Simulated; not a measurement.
## Geometry relaxation, with input and output: SiNH8OF (part 1 of 2)

System: SiNH8OF.
Method: RKS PBE0-D4/def2-SVP.

The input holds or restrains some coordinates. Figures and captions count atoms from 1; the log counts them from 0 in places.

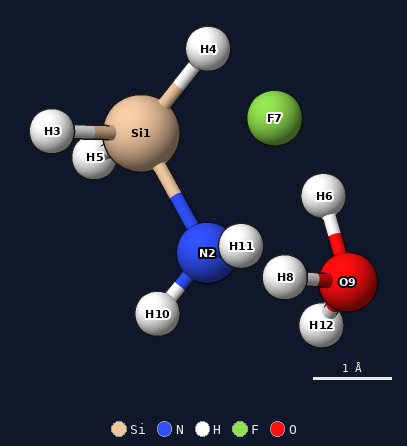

Figure 1. The structure as given in the input (ball-and-stick view, seen at a tilt; atoms are numbered from 1 in the order of the input). Bond lengths as drawn: H–N 1.01 Å, H–O 0.96 to 1.19 Å, H–Si 1.45 to 1.49 Å and N–Si 1.82 Å.

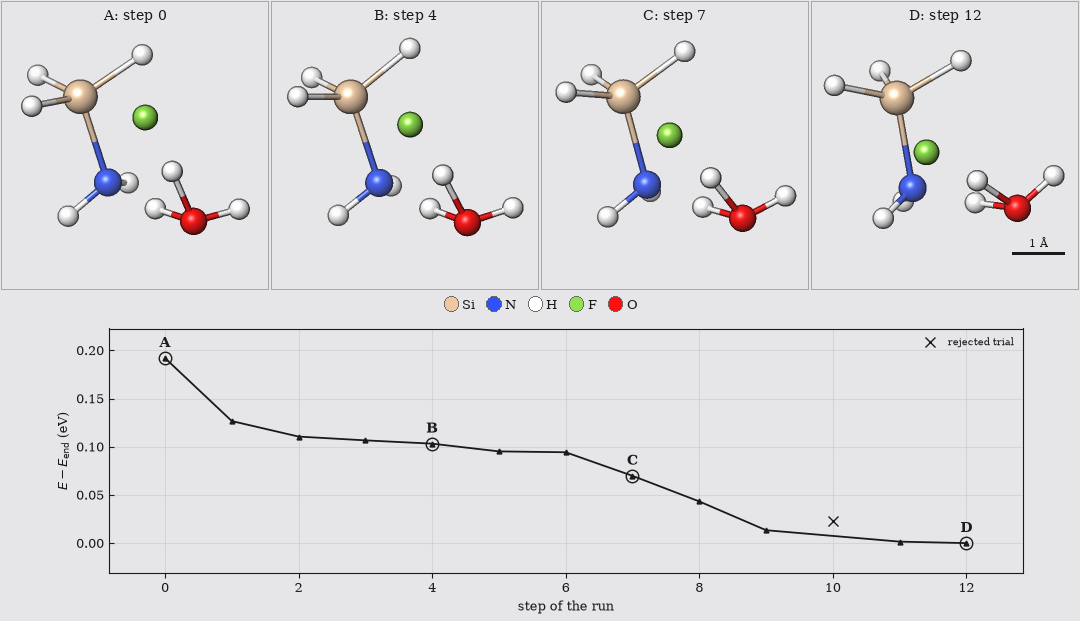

Figure 2. Frames of the restrained relaxation (ball-and-stick view, seen at a tilt) above the curves, on which the letters mark them (the first geometry is step 0 here and step 1 in the log).

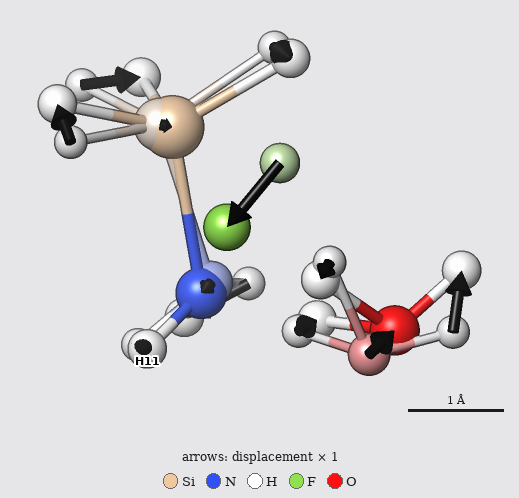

Figure 3. Start (faint) and end (solid) with the displacements as black arrows, at true length (ball-and-stick view, seen at a tilt). The two geometries are laid on each other by the best rigid fit. Over 12 geometry steps the energy falls by 0.192 eV. The largest force component left free by the constraints goes from 0.68 to 0.027 eV/Å. The line search rejected the trial step at point 10 (counted from 0) and went back. F7 moves most after the best rigid fit: 0.88 Å. By element the largest moves are F 0.88 Å, H 0.77 Å, O 0.47 Å, N 0.17 Å, Si 0.13 Å. Among the contacts that change: Si1–H5 1.453 → 1.487 Å, Si1–H4 1.448 → 1.482 Å, Si1–H3 1.488 → 1.509 Å, N2–H10 1.011 → 1.019 Å. Among the angles that change: H4–Si1–H5 131.7° → 117.6°, N2–Si1–H4 106.3° → 114.5°, N2–Si1–H5 104.5° → 112.5°. (Atoms are counted from 1 in the order of the input.)

The input that produced these results follows, with the program's output.

**Input**
```yaml
crystal:
  periodic: [false, false, false]
  atoms:
    - {symbol: Si, position_ang: [-1.116400, 0.467900, -0.770800]}
    - {symbol: N, position_ang: [0.252200, -0.724900, -0.690400]}
    - {symbol: H, position_ang: [-1.593800, 0.291500, -2.169300]}
    - {symbol: H, position_ang: [-2.175600, -0.073100, 0.055000]}
    - {symbol: H, position_ang: [-0.466000, 1.766900, -0.779400]}
    - {symbol: H, position_ang: [0.412900, 0.307300, 1.682700]}
    - {symbol: F, position_ang: [-0.558900, 0.950000, 1.467500]}
    - {symbol: H, position_ang: [0.951700, -0.606800, 0.464400]}
    - {symbol: O, position_ang: [1.384000, -0.357100, 1.515800]}
    - {symbol: H, position_ang: [0.894400, -0.615900, -1.463500]}
    - {symbol: H, position_ang: [-0.085800, -1.677100, -0.710200]}
    - {symbol: H, position_ang: [2.101400, 0.271400, 1.398200]}
basis:
  gaussian: {orbitals: def2-SVP}
hamiltonian: {xc: pbe0, dispersion: d4}
relax: {f_tol: 0.04, max_steps: 150, escape_saddle: false, constraints: [{distance: [0, 6]}, {distance: [5, 8]}, {distance: [1, 7]}, {distance: [0, 1]}, {distance: [5, 6]}, {distance: [7, 8]}]}
```

Launched with:
```bash
dft run in.yaml --threads 4 --pin off --events-out ev --progress --plain --max-ram 9574MiB
```

**What the program printed**
```
Functional definition: PBE0
  name "PBE0"
  cite "Adamo & Barone, J. Chem. Phys. 110, 6158 (1999) doi:10.1063/1.478522"
  cite "Perdew, Burke & Ernzerhof, Phys. Rev. Lett. 77, 3865 (1996) doi:10.1103/PhysRevLett.77.3865"
  parent pbe
  parameter a = 0.25
  parameter kappa = 0.804
  parameter beta = 0.06672455060314922
  exchange = (1 - a)*pbe_x(kappa = kappa, mu = beta*pi^2/3) + a*exact_x
  correlation = pbe_c(beta = beta)
1056 factors; integrals over basis functions are off by at most 4.2e-4 eV
mean field evaluation 1: about -14238.5418 eV, gradient 6.1e1 eV
mean field evaluation 2: about -14234.7849 eV, gradient 7.5e1 eV
mean field evaluation 4: about -14244.8845 eV, gradient 1.6e0 eV
mean field evaluation 8: about -14244.9089 eV, gradient 4.9e-2 eV
mean field -14244.90885920 eV, -523.4907450295 hartree, gradient 4.2e-5 eV, S^2 0.000000; 0 other end points of the search recorded, 0 dependent functions left out
the calculation of the forces begins
reference -14244.90888521 eV, -523.4907459856 hartree; 23, 23 occupied and 77, 77 virtual orbitals, 1056 factors
relax step   1: F+E_penalty+E_count = -14245.06553976 eV  Δ(F+E_penalty+E_count) = +0.000e0 eV  max|allowed force component| = 6.783e-1 eV/Å  Δτ_max = 0.0000 Å  (25 SCF iters, accepted)
  distance Si 0 - F 6 held at 2.356526 Å   reaction = +1.9945e-1 eV/Å
  distance H 5 - O 8 held at 1.188410 Å   reaction = +5.4188e-2 eV/Å
  distance N 1 - H 7 held at 1.355290 Å   reaction = +3.7487e-1 eV/Å
  distance Si 0 - N 1 held at 1.817224 Å   reaction = +2.7062e-1 eV/Å
  distance H 5 - F 6 held at 1.184808 Å   reaction = +1.0919e0 eV/Å
  distance H 7 - O 8 held at 1.163905 Å   reaction = +7.1279e-1 eV/Å
these checks for a lower state are left out or cut short: starts, cluster_reference, orbital_swaps, neighbouring_geometries, increment
1056 factors; integrals over basis functions are off by at most 5.0e-4 eV
mean field evaluation 16: about -14244.9232 eV, gradient 3.4e0 eV
mean field -14244.97484924 eV, -523.4931701187 hartree, gradient 9.5e-6 eV, S^2 0.000000; 0 other end points of the search recorded, 0 dependent functions left out
[... from here on the field's lines of each further geometry are left out, up to the last ...]
relax step   2: F+E_penalty+E_count = -14245.13084967 eV  Δ(F+E_penalty+E_count) = -6.531e-2 eV  max|allowed force component| = 1.399e-1 eV/Å  Δτ_max = 0.0879 Å  (28 SCF iters, accepted)
relax step   3: F+E_penalty+E_count = -14245.14694832 eV  Δ(F+E_penalty+E_count) = -1.610e-2 eV  max|allowed force component| = 1.052e-1 eV/Å  Δτ_max = 0.0696 Å  (27 SCF iters, accepted)
relax step   4: F+E_penalty+E_count = -14245.15086580 eV  Δ(F+E_penalty+E_count) = -3.917e-3 eV  max|allowed force component| = 6.380e-2 eV/Å  Δτ_max = 0.0391 Å  (29 SCF iters, accepted)
relax step   5: F+E_penalty+E_count = -14245.15428581 eV  Δ(F+E_penalty+E_count) = -3.420e-3 eV  max|allowed force component| = 2.341e-1 eV/Å  Δτ_max = 0.0943 Å  (28 SCF iters, accepted)
relax step   6: F+E_penalty+E_count = -14245.16230952 eV  Δ(F+E_penalty+E_count) = -8.024e-3 eV  max|allowed force component| = 2.480e-1 eV/Å  Δτ_max = 0.1099 Å  (27 SCF iters, accepted)
relax step   7: F+E_penalty+E_count = -14245.16320623 eV  Δ(F+E_penalty+E_count) = -8.967e-4 eV  max|allowed force component| = 7.413e-1 eV/Å  Δτ_max = 0.1717 Å  (27 SCF iters, accepted)
relax step   8: F+E_penalty+E_count = -14245.18766021 eV  Δ(F+E_penalty+E_count) = -2.445e-2 eV  max|allowed force component| = 3.816e-1 eV/Å  Δτ_max = 0.0277 Å  (29 SCF iters, accepted)
relax step   9: F+E_penalty+E_count = -14245.21421207 eV  Δ(F+E_penalty+E_count) = -2.655e-2 eV  max|allowed force component| = 2.055e-1 eV/Å  Δτ_max = 0.2000 Å  (26 SCF iters, accepted)
relax step  10: F+E_penalty+E_count = -14245.24406333 eV  Δ(F+E_penalty+E_count) = -2.985e-2 eV  max|allowed force component| = 1.091e-1 eV/Å  Δτ_max = 0.1998 Å  (27 SCF iters, accepted)
relax step  11: F+E_penalty+E_count = -14245.23469001 eV  Δ(F+E_penalty+E_count) = +9.373e-3 eV  max|allowed force component| = 5.355e-1 eV/Å  Δτ_max = 0.1958 Å  (29 SCF iters, rejected (line search))
relax step  12: F+E_penalty+E_count = -14245.25591404 eV  Δ(F+E_penalty+E_count) = -1.185e-2 eV  max|allowed force component| = 8.868e-2 eV/Å  Δτ_max = 0.0979 Å  (27 SCF iters, accepted)
the calculation of the forces begins
reference -14245.09683481 eV, -523.4976530057 hartree; 23, 23 occupied and 77, 77 virtual orbitals, 1056 factors
relax step  13: F+E_penalty+E_count = -14245.25745541 eV  Δ(F+E_penalty+E_count) = -1.541e-3 eV  max|allowed force component| = 2.723e-2 eV/Å  Δτ_max = 0.0319 Å  (29 SCF iters, accepted)
  distance Si 0 - F 6 held at 2.356526 Å   reaction = +2.2826e-1 eV/Å
  distance H 5 - O 8 held at 1.188410 Å   reaction = -2.1388e-2 eV/Å
  distance N 1 - H 7 held at 1.355290 Å   reaction = -1.5310e-1 eV/Å
  distance Si 0 - N 1 held at 1.817224 Å   reaction = -9.0555e-2 eV/Å
  distance H 5 - F 6 held at 1.184808 Å   reaction = +8.1025e-1 eV/Å
  distance H 7 - O 8 held at 1.163905 Å   reaction = +4.0715e-1 eV/Å
1056 factors; integrals over basis functions are off by at most 5.2e-4 eV
mean field -14245.09680958 eV, -523.4976520788 hartree, gradient 1.0e-5 eV, S^2 0.000000; 1 other end points of the search recorded, 0 dependent functions left out
the calculation of the forces begins
reference -14245.09683481 eV, -523.4976530057 hartree; 23, 23 occupied and 77, 77 virtual orbitals, 1056 factors
Total energy: -14245.25748063 eV, -523.5035566310 hartree
Atom 0 at    -0.988423     0.514263    -0.756014 Å, force    -0.055973     0.001678     0.215796 eV/Å
Atom 1 at     0.183641    -0.866224    -0.604939 Å, force    -0.028826    -0.109922    -0.108901 eV/Å
Atom 2 at    -1.027614     0.662842    -2.257441 Å, force     0.004229     0.003983    -0.002500 eV/Å
Atom 3 at    -2.376804     0.188499    -0.353046 Å, force    -0.010569     0.012666    -0.004295 eV/Å
Atom 4 at    -0.416477     1.801676    -0.280407 Å, force     0.008789    -0.012167     0.004454 eV/Å
Atom 5 at     0.451485     0.096718     1.601416 Å, force    -0.827581     0.004464    -0.017187 eV/Å
Atom 6 at    -0.732196     0.102528     1.550073 Å, force     0.787304     0.038657    -0.185736 eV/Å
Atom 7 at     1.137758    -0.438862     0.257518 Å, force     0.263295     0.189963     0.452775 eV/Å
Atom 8 at     1.580706    -0.038149     1.256468 Å, force    -0.133832    -0.132121    -0.353461 eV/Å
Atom 9 at     0.480509    -1.270159    -1.492071 Å, force    -0.012135    -0.007173     0.000194 eV/Å
Atom 10 at    -0.231948    -1.596618    -0.024364 Å, force     0.002196     0.013046    -0.003451 eV/Å
Atom 11 at     1.939464     0.843585     1.102807 Å, force     0.003103    -0.003075     0.002312 eV/Å
Dipole moment:     0.421327    -0.180798    -0.509254 e Å
```

**Trajectory as extended XYZ (Å, eV, eV/Å), 13 frames, from step=1 to step=13**
```
12
Properties=species:S:1:pos:R:3:forces:R:3 step=1 energy=-14245.06554
Si   -1.1164    0.4679   -0.7708    0.5095  -0.1854   0.1599
N     0.2522   -0.7249   -0.6904    0.1509   0.0627   0.4547
H    -1.5938    0.2915   -2.1693   -0.1760  -0.0477  -0.4104
H    -2.1756   -0.0731    0.0550   -0.6078  -0.0256   0.3699
H    -0.4660    1.7669   -0.7794    0.0091   0.6783   0.0365
H     0.4129    0.3073    1.6827   -0.7696   0.6866  -0.1751
F    -0.5589    0.9500    1.4675    0.8059  -0.6944   0.0451
H     0.9517   -0.6068    0.4644    0.2978   0.2138   0.4075
O     1.3840   -0.3571    1.5158   -0.4095  -0.3291  -0.3475
H     0.8944   -0.6159   -1.4635    0.2182  -0.0251  -0.3867
H    -0.0858   -1.6771   -0.7102   -0.1246  -0.4573  -0.1119
H     2.1014    0.2714    1.3982    0.0961   0.1231  -0.0420
12
Properties=species:S:1:pos:R:3:forces:R:3 step=2 energy=-14245.13085
Si   -1.0994    0.4615   -0.7741   -0.1473   0.1929   0.1947
N     0.2667   -0.7339   -0.6887    0.2971  -0.0197   0.0823
H    -1.5957    0.2748   -2.1848    0.0306  -0.0644  -0.1362
H    -2.2203   -0.0210    0.0520   -0.1399   0.0383   0.0698
H    -0.5304    1.8253   -0.7924   -0.0249   0.1164   0.0411
H     0.4256    0.3017    1.6881   -0.8743   0.5623  -0.1889
F    -0.5590    0.9244    1.4725    0.8927  -0.6612  -0.0205
H     0.9901   -0.5800    0.4470    0.1576  -0.0052   0.5778
O     1.3901   -0.3720    1.5200   -0.1436  -0.0210  -0.4953
H     0.8918   -0.6444   -1.4888   -0.0227  -0.0403  -0.1167
H    -0.0765   -1.6934   -0.6920   -0.0246  -0.0866  -0.0244
H     2.1170    0.2571    1.4410   -0.0007  -0.0114   0.0165
```

Time and hardware: a run of the PBE0-D4/def2-SVP calculation behind this (12 atoms in its input) took 18 s of wall time on 4 threads of Arm Neoverse V2. The host was shared, so the time is rough. The program was a development build.
